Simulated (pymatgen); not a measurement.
# NaCN₂H seen with X-rays and with neutrons

NaCN₂H, orthorhombic, space group Pbcm (No. 57); a = 3.531 Å, b = 10.358 Å and c = 6.486 Å. Both patterns were computed from this one structure by kinematic theory, for Cu Kα radiation (1.5418 Å) and neutrons of 1.1545 Å (nuclear scattering alone). The axis Q = 4π sin θ/λ doesn’t depend on the wavelength, so lines of the same planes stand at the same place.

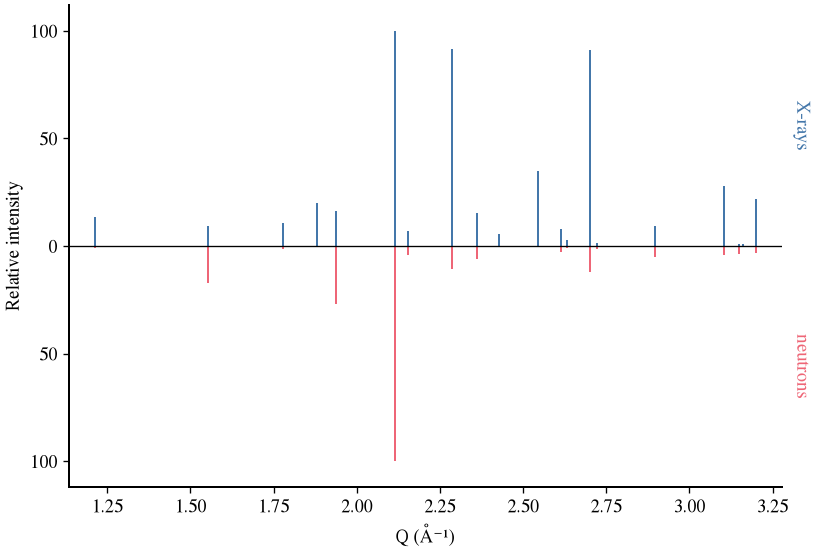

(111), at d = 2.971 Å, is the strongest line with both in the range shown. (022) goes from 92 % with X-rays to 11 % with neutrons. X-rays scatter from electrons, so Na with 11 of them outweighs H with 1, and the atoms' scattering falls off towards high Q. Neutrons scatter from nuclei, without such a fall-off, and with scattering lengths that have nothing to do with the number of electrons: 3.6 fm for Na, 9.4 fm for N, 6.6 fm for C and −3.7 fm for H. The negative sign of H means a phase opposite to that of the other nuclei. The X-ray pattern was computed with B factors of 0.4 to 0.7 Å², the neutron pattern with B factors of 1.6 to 2.7 Å². Both patterns are scaled to their strongest line in the range shown; lines under about 0.5 % are missing.

Wall times of the underlying runs (pymatgen, NaHCN2), all on 1 thread of Arm Neoverse V1, shared host:

| run | wall time |
| --- | --- |
| X-ray powder pattern | 1.5 s |
| neutron powder pattern | 1.5 s |
